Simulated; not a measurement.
**RuO+ (doublet): PBE, BLYP, r2SCAN, B97M-V, PBE0, B3LYP, wB97M-V, B2PLYP over vertical gaps between states, def2-QZVPP**

Aim: run RuO+ (doublet) with these functionals over vertical gaps between states, and hold them against the top wave-function level at the same points.

Program: an electronic-structure code, Gaussian basis. Level of theory: def2-QZVPP, all electrons in the functionals, frozen cores in the correlation of double hybrids and RPA. These are calculated values, not measurements.

To be run: PBE, BLYP, r2SCAN, B97M-V, PBE0, B3LYP, wB97M-V, B2PLYP, at charge 1, doublet; charge 1, quartet.

### 1 The geometry

The geometry is a PBE0/def2-TZVP stationary point (not a proven minimum). No spin-orbit coupling is included. Elements past krypton take def2 core potentials.

2 atoms, charge 1, spin multiplicity 2.

Atoms are counted from 1 here; the program's logs count them from 0.

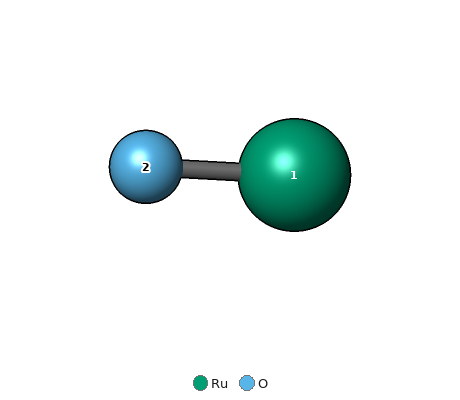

The geometry (ruthenium teal, oxygen blue); atoms are numbered from 1 in the order of the file.

Coordinates:

```
Ru    0.0000    0.0000    0.0000
O     0.0000    0.0000    1.5954
```

No dispersion term is added; B97M-V, wB97M-V hold VV10 nonlocal correlation. B3LYP takes the VWN-RPA correlation.

The geometry shown and the zero of energy belong to the point charge 1, doublet. The yardstick, UCCSD(T), and other wave-function levels (R restricted, U unrestricted, valence and pair active spaces) come from earlier runs.

### 2 PBE, charge 1, doublet

Contents of in.yaml:

```yaml
crystal:
  periodic: [false, false, false]
  atoms:
    - {symbol: Ru, position_ang: [0.000000, 0.000000, 0.000000]}
    - {symbol: O, position_ang: [0.000000, 0.000000, 1.595400]}
basis:
  gaussian: {orbitals: "def2-QZVPP.json"}
total_charge: 1
magnetization: {spin_polarized: true, initial_magnetization: 1}
hamiltonian: {xc: {name: PBE}}
output: {orbitals: {seedname: orbitals}}
```

Command:

```console
$ dft run in.yaml --threads 2 --pin off --events-out ev --progress --plain --max-ram 24576MiB --backend cuda --devices 0, --max-vram 18GiB
```

The log of the run:

```text
Functional definition: PBE
  name "PBE"
  cite "Perdew, Burke & Ernzerhof, Phys. Rev. Lett. 77, 3865 (1996) doi:10.1103/PhysRevLett.77.3865"
  parent pbe
  parameter kappa = 0.804
  parameter beta = 0.06672455060314922
  exchange = pbe_x(kappa = kappa, mu = beta*pi^2/3)
  correlation = pbe_c(beta = beta)
569 factors; their error is unknown
mean field evaluation 1: about -4598.5159 eV, gradient 7.9e1 eV
mean field evaluation 2: about -4371.6279 eV, gradient 1.9e2 eV
mean field evaluation 4: about -4609.6043 eV, gradient 5.6e1 eV
mean field evaluation 8: about -4618.4397 eV, gradient 1.6e0 eV
mean field evaluation 16: about -4618.4688 eV, gradient 5.2e-1 eV
mean field evaluation 32: about -4618.4687 eV, gradient 1.9e-1 eV
mean field evaluation 64: about -4618.4685 eV, gradient 7.8e-4 eV
mean field evaluation 96: about -4617.9199 eV, gradient 9.3e-7 eV
mean field evaluation 128: about -4618.4217 eV, gradient 2.5e0 eV
mean field evaluation 160: about -4616.6297 eV, gradient 1.3e1 eV
mean field evaluation 192: about -4617.9488 eV, gradient 7.5e0 eV
mean field evaluation 224: about -4618.2675 eV, gradient 2.5e0 eV
mean field -4618.47598575 eV, -169.7258619608 hartree, gradient 3.0e-6 eV, S^2 1.070623; 21 other end points of the search recorded, 0 dependent functions left out
reference -4618.47601505 eV, -169.7258630377 hartree; 12, 11 occupied and 133, 134 virtual orbitals, 569 factors
Total energy: -4618.47601505 eV, -169.7258630377 hartree
```

Run time: 29 s. Hardware: 1 × H100 (card shared with other runs) with 2 threads of AMD EPYC 7R13, shared host; peak host memory 0.79 GiB.

From the report: ⟨S²⟩ of the determinant 1.071 (pure doublet: 0.75).

### 3 PBE, charge 1, quartet

in.yaml, as its differences from that of step 2:

```diff
@@ -8,3 +8,3 @@
 total_charge: 1
-magnetization: {spin_polarized: true, initial_magnetization: 1}
+magnetization: {spin_polarized: true, initial_magnetization: 3}
 hamiltonian: {xc: {name: PBE}}
```

The command is unchanged.

The log of the run, cut to the lines that bear on the results:

```text
Functional definition: PBE
  name "PBE"
  cite "Perdew, Burke & Ernzerhof, Phys. Rev. Lett. 77, 3865 (1996) doi:10.1103/PhysRevLett.77.3865"
  parent pbe
[...]
569 factors; their error is unknown
[...]
mean field -4618.27651094 eV, -169.7185313967 hartree, gradient 2.0e-6 eV, S^2 3.754832; 13 other end points of the search recorded, 0 dependent functions left out
reference -4618.27653849 eV, -169.7185324093 hartree; 13, 10 occupied and 132, 135 virtual orbitals, 569 factors
Total energy: -4618.27653849 eV, -169.7185324093 hartree
```

Run time: 9 s. Hardware: 1 × H100 (card shared with other runs) with 2 threads of AMD EPYC 7R13, shared host; peak host memory 0.78 GiB.

From the report: ⟨S²⟩ of the determinant 3.755 (pure quartet: 3.75).

From charge 1, doublet: +199.5 meV.

### 4 BLYP, charge 1, doublet

in.yaml, as its differences from that of step 3:

```diff
@@ -8,4 +8,3 @@
 total_charge: 1
-magnetization: {spin_polarized: true, initial_magnetization: 3}
-hamiltonian: {xc: {name: PBE}}
-output: {orbitals: {seedname: orbitals}}
+magnetization: {spin_polarized: true, initial_magnetization: 1}
+hamiltonian: {xc: {name: BLYP}}
```

The command is unchanged.

The log of the run, cut to the lines that bear on the results:

```text
Functional definition: BLYP
  name "BLYP"
  cite "Becke, Phys. Rev. A 38, 3098 (1988) doi:10.1103/PhysRevA.38.3098"
  cite "Lee, Yang & Parr, Phys. Rev. B 37, 785 (1988) doi:10.1103/PhysRevB.37.785"
[...]
569 factors; their error is unknown
[...]
mean field -4619.23578106 eV, -169.7537839236 hartree, gradient 7.9e-6 eV, S^2 0.983236; 21 other end points of the search recorded, 0 dependent functions left out
reference -4619.23600897 eV, -169.7537922992 hartree; 12, 11 occupied and 133, 134 virtual orbitals, 569 factors
Total energy: -4619.23600897 eV, -169.7537922992 hartree
```

It took 19 s on 1 × H100 (card shared with other runs) with 2 threads of AMD EPYC 7R13, shared host; peak host memory 0.79 GiB.

From the report: ⟨S²⟩ of the determinant 0.983 (pure doublet: 0.75).

### 5 BLYP, charge 1, quartet

in.yaml, as its differences from that of step 4:

```diff
@@ -8,3 +8,3 @@
 total_charge: 1
-magnetization: {spin_polarized: true, initial_magnetization: 1}
+magnetization: {spin_polarized: true, initial_magnetization: 3}
 hamiltonian: {xc: {name: BLYP}}
```

Same command.

The log of the run, cut to the lines that bear on the results:

```text
Functional definition: BLYP
  name "BLYP"
  cite "Becke, Phys. Rev. A 38, 3098 (1988) doi:10.1103/PhysRevA.38.3098"
  cite "Lee, Yang & Parr, Phys. Rev. B 37, 785 (1988) doi:10.1103/PhysRevB.37.785"
[...]
569 factors; their error is unknown
[...]
mean field -4618.99155933 eV, -169.7448089406 hartree, gradient 7.8e-7 eV, S^2 3.754618; 14 other end points of the search recorded, 0 dependent functions left out
reference -4618.99178709 eV, -169.7448173103 hartree; 13, 10 occupied and 132, 135 virtual orbitals, 569 factors
Total energy: -4618.99178709 eV, -169.7448173103 hartree
```

Wall time 18 s (1 × H100 (card shared with other runs) with 2 threads of AMD EPYC 7R13, shared host); peak host memory 0.78 GiB.

From the report: ⟨S²⟩ of the determinant 3.755 (pure quartet: 3.75).

From charge 1, doublet: +244.2 meV.

### 6 r2SCAN, charge 1, doublet

in.yaml, as its differences from that of step 5:

```diff
@@ -8,3 +8,3 @@
 total_charge: 1
-magnetization: {spin_polarized: true, initial_magnetization: 3}
-hamiltonian: {xc: {name: BLYP}}
+magnetization: {spin_polarized: true, initial_magnetization: 1}
+hamiltonian: {xc: {name: r2SCAN}}
```

The command is unchanged.

The log of the run, cut to the lines that bear on the results:

```text
Functional definition: r2SCAN
  name "r2SCAN"
  cite "Furness, Kaplan, Ning, Perdew & Sun, J. Phys. Chem. Lett. 11, 8208 (2020) doi:10.1021/acs.jpclett.0c02405"
  cite "Furness, Kaplan, Ning, Perdew & Sun, J. Phys. Chem. Lett. 11, 9248 (2020) doi:10.1021/acs.jpclett.0c03077"
  parent r2scan
[...]
569 factors; their error is unknown
[...]
mean field -4619.54017301 eV, -169.7649701215 hartree, gradient 3.1e-6 eV, S^2 1.505504; 27 other end points of the search recorded, 0 dependent functions left out
reference -4619.54018455 eV, -169.7649705455 hartree; 12, 11 occupied and 133, 134 virtual orbitals, 569 factors
Total energy: -4619.54018455 eV, -169.7649705455 hartree
```

It took 40 s on 1 × H100 (card shared with other runs) with 2 threads of AMD EPYC 7R13, shared host; peak host memory 0.81 GiB.

From the report: ⟨S²⟩ of the determinant 1.506 (pure doublet: 0.75). The determinant is far from a pure spin state, so its energy mixes those of several spin states (harmless only where they are near-degenerate, as at dissociation).

### 7 r2SCAN, charge 1, quartet

in.yaml, as its differences from that of step 6:

```diff
@@ -8,3 +8,3 @@
 total_charge: 1
-magnetization: {spin_polarized: true, initial_magnetization: 1}
+magnetization: {spin_polarized: true, initial_magnetization: 3}
 hamiltonian: {xc: {name: r2SCAN}}
```

The command is unchanged.

The log of the run, cut to the lines that bear on the results:

```text
Functional definition: r2SCAN
  name "r2SCAN"
  cite "Furness, Kaplan, Ning, Perdew & Sun, J. Phys. Chem. Lett. 11, 8208 (2020) doi:10.1021/acs.jpclett.0c02405"
  cite "Furness, Kaplan, Ning, Perdew & Sun, J. Phys. Chem. Lett. 11, 9248 (2020) doi:10.1021/acs.jpclett.0c03077"
  parent r2scan
[...]
569 factors; their error is unknown
[...]
mean field -4619.70280924 eV, -169.7709468926 hartree, gradient 7.5e-6 eV, S^2 3.760764; 10 other end points of the search recorded, 0 dependent functions left out
reference -4619.70281928 eV, -169.7709472614 hartree; 13, 10 occupied and 132, 135 virtual orbitals, 569 factors
Total energy: -4619.70281928 eV, -169.7709472614 hartree
```

Wall time 10 s (1 × H100 (card shared with other runs) with 2 threads of AMD EPYC 7R13, shared host); peak host memory 0.81 GiB.

From the report: ⟨S²⟩ of the determinant 3.761 (pure quartet: 3.75).

From charge 1, doublet: -162.6 meV.

### 8 B97M-V, charge 1, doublet

in.yaml, as its differences from that of step 7:

```diff
@@ -8,3 +8,3 @@
 total_charge: 1
-magnetization: {spin_polarized: true, initial_magnetization: 3}
-hamiltonian: {xc: {name: r2SCAN}}
+magnetization: {spin_polarized: true, initial_magnetization: 1}
+hamiltonian: {xc: {name: B97M-V}}
```

Launched as before.

The log of the run, cut to the lines that bear on the results:

```text
Functional definition: B97M-V
  name "B97M-V"
  cite "Mardirossian & Head-Gordon, J. Chem. Phys. 142, 074111 (2015) doi:10.1063/1.4907719"
  cite "Becke, J. Chem. Phys. 107, 8554 (1997) doi:10.1063/1.475007"
  cite "Vydrov & Van Voorhis, J. Chem. Phys. 133, 244103 (2010) doi:10.1063/1.3521275"
  # Of w^i u^j: cxij and so on, Table III.
[...]
  gx(w, u) = cx00 + cx01*u + cx02*u^2 + (cx10 + cx11*u)*w
  gss(w, u) = css00 + css02*u^2 + css10*w + (css32*w^3 + css42*w^4)*u^2
  gos(w, u) = cos00 + cos01*u + cos03*u^3 + cos10*w + cos32*w^3*u^2
[...]
      + integral(e_c_pw_mod_opposite_spin*gos(b97_w_opposite, b97_u_opposite)) + vv10(b, c)
569 factors; their error is unknown
[...]
mean field -4618.55098900 eV, -169.7286182794 hartree, gradient 8.3e-6 eV, S^2 1.237346; 17 other end points of the search recorded, 0 dependent functions left out
reference -4618.55103014 eV, -169.7286197913 hartree; 12, 11 occupied and 133, 134 virtual orbitals, 569 factors
Total energy: -4618.55103014 eV, -169.7286197913 hartree
```

Run time: 71 s. Hardware: 1 × H100 (card shared with other runs) with 2 threads of AMD EPYC 7R13, shared host; peak host memory 0.87 GiB.

From the report: ⟨S²⟩ of the determinant 1.237 (pure doublet: 0.75).

### 9 B97M-V, charge 1, quartet

in.yaml, as its differences from that of step 8:

```diff
@@ -8,3 +8,3 @@
 total_charge: 1
-magnetization: {spin_polarized: true, initial_magnetization: 1}
+magnetization: {spin_polarized: true, initial_magnetization: 3}
 hamiltonian: {xc: {name: B97M-V}}
```

Launched as before.

The log of the run, cut to the lines that bear on the results:

```text
Functional definition: B97M-V
  name "B97M-V"
  cite "Mardirossian & Head-Gordon, J. Chem. Phys. 142, 074111 (2015) doi:10.1063/1.4907719"
  cite "Becke, J. Chem. Phys. 107, 8554 (1997) doi:10.1063/1.475007"
  cite "Vydrov & Van Voorhis, J. Chem. Phys. 133, 244103 (2010) doi:10.1063/1.3521275"
  # Of w^i u^j: cxij and so on, Table III.
[...]
  gx(w, u) = cx00 + cx01*u + cx02*u^2 + (cx10 + cx11*u)*w
  gss(w, u) = css00 + css02*u^2 + css10*w + (css32*w^3 + css42*w^4)*u^2
  gos(w, u) = cos00 + cos01*u + cos03*u^3 + cos10*w + cos32*w^3*u^2
[...]
      + integral(e_c_pw_mod_opposite_spin*gos(b97_w_opposite, b97_u_opposite)) + vv10(b, c)
569 factors; their error is unknown
[...]
mean field -4618.88991860 eV, -169.7410737127 hartree, gradient 7.8e-6 eV, S^2 3.759003; 5 other end points of the search recorded, 0 dependent functions left out
reference -4618.88995853 eV, -169.7410751798 hartree; 13, 10 occupied and 132, 135 virtual orbitals, 569 factors
Total energy: -4618.88995853 eV, -169.7410751798 hartree
```

It took 7.5 s on 1 × H100 (card shared with other runs) with 2 threads of AMD EPYC 7R13, shared host; peak host memory 0.88 GiB.

From the report: ⟨S²⟩ of the determinant 3.759 (pure quartet: 3.75).

From charge 1, doublet: -338.9 meV.

### 10 PBE0, charge 1, doublet

in.yaml, as its differences from that of step 9:

```diff
@@ -8,3 +8,4 @@
 total_charge: 1
-magnetization: {spin_polarized: true, initial_magnetization: 3}
-hamiltonian: {xc: {name: B97M-V}}
+magnetization: {spin_polarized: true, initial_magnetization: 1}
+hamiltonian: {xc: {name: PBE0}}
+output: {orbitals: {seedname: orbitals}}
```

Same command.

The log of the run, cut to the lines that bear on the results:

```text
Functional definition: PBE0
  name "PBE0"
  cite "Adamo & Barone, J. Chem. Phys. 110, 6158 (1999) doi:10.1063/1.478522"
  cite "Perdew, Burke & Ernzerhof, Phys. Rev. Lett. 77, 3865 (1996) doi:10.1103/PhysRevLett.77.3865"
  parent pbe
[...]
651 factors; their error is unknown
[...]
mean field -4616.90612194 eV, -169.6681705297 hartree, gradient 9.4e-6 eV, S^2 1.085066; 9 other end points of the search recorded, 0 dependent functions left out
reference -4616.90614353 eV, -169.6681713232 hartree; 12, 11 occupied and 133, 134 virtual orbitals, 651 factors
Total energy: -4616.90614353 eV, -169.6681713232 hartree
```

Run time: 21 s. Hardware: 1 × H100 (card shared with other runs) with 2 threads of AMD EPYC 7R13, shared host; peak host memory 0.8 GiB.

From the report: ⟨S²⟩ of the determinant 1.085 (pure doublet: 0.75).

[end of part 1 of 2]
